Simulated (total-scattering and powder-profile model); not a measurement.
# Reading crystallite size from peak widths: V₄Ag₂O₁₁

V₄Ag₂O₁₁ in the monoclinic space group C2/m; a = 15.294 Å, b = 3.582 Å, c = 9.537 Å and β = 127.9°. The lines were simulated for Cu Kα₁ and Kα₂ radiation with everything equal but the crystallites: large ones, ones of 50 nm and 5 nm, and ones with a microstrain of 0.2 %. The left panel shows the shape that the simulation gives one line, without its neighbours; the right one shows the widths of all lines. All widths are those of the Kα₁ line alone; the Kα₂ line beside it widens the peak that is measured.

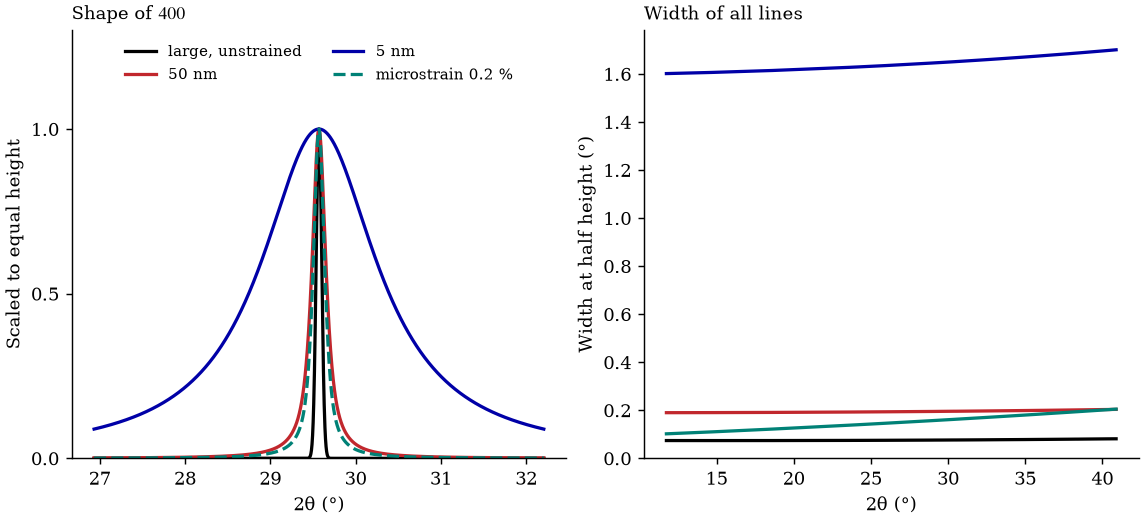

(400) at 29.6° is 0.076° wide for large, unstrained crystallites, which is the instrument's share, and 1.648° for crystallites of 5 nm. Scherrer's formula D = 0.9λ/(β cos θ), with the difference of 1.572° as β, gives 5.2 nm, close to the 5 nm put in. Microstrain, a spread of the lattice constants, broadens lines by 4ε tan θ and so acts most at high angles (0.102° to 0.205° wide over this range at 0.2 %), while the size broadens them by 1/cos θ, nearly evenly at low angles. That difference tells the two apart.
